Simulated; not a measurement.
# Which axis? Three views of Cs₂ZnCl₄

Cs₂ZnCl₄ (space group Pnma, No. 62), a = 9.915 Å, b = 7.544 Å and c = 13.489 Å. Cell and atoms were relaxed with PBE.

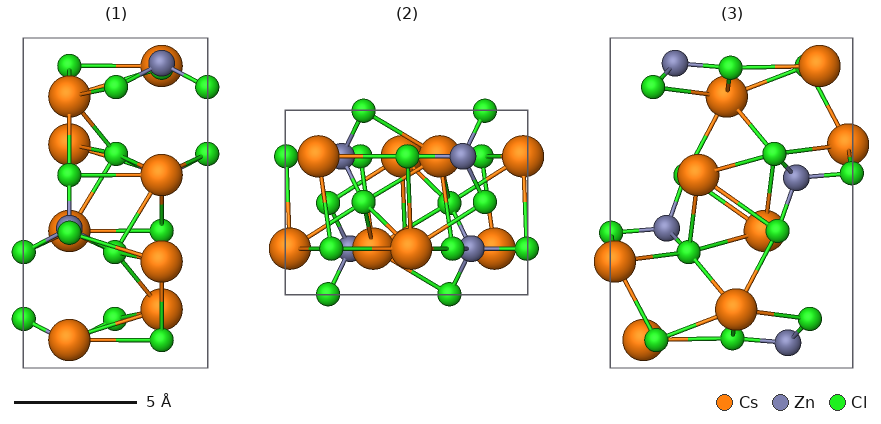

**Panel (1) looks down which axis?** Down a: its outline is spanned by b and c (7.54 by 13.49 Å), which the scale bar confirms.

**Panel (2) looks down which axis?** Down c: its outline is spanned by a and b (9.91 by 7.54 Å), which the scale bar confirms.

**Panel (3) looks down which axis?** Down b: its outline is spanned by a and c (9.91 by 13.49 Å), which the scale bar confirms.

Run time: 3.6 min on 4 threads of Arm Neoverse V2, shared host (cell relaxation, PBE, Cs2ZnCl4, 28 atoms, k-mesh 3×4×2, cutoff 420 eV).
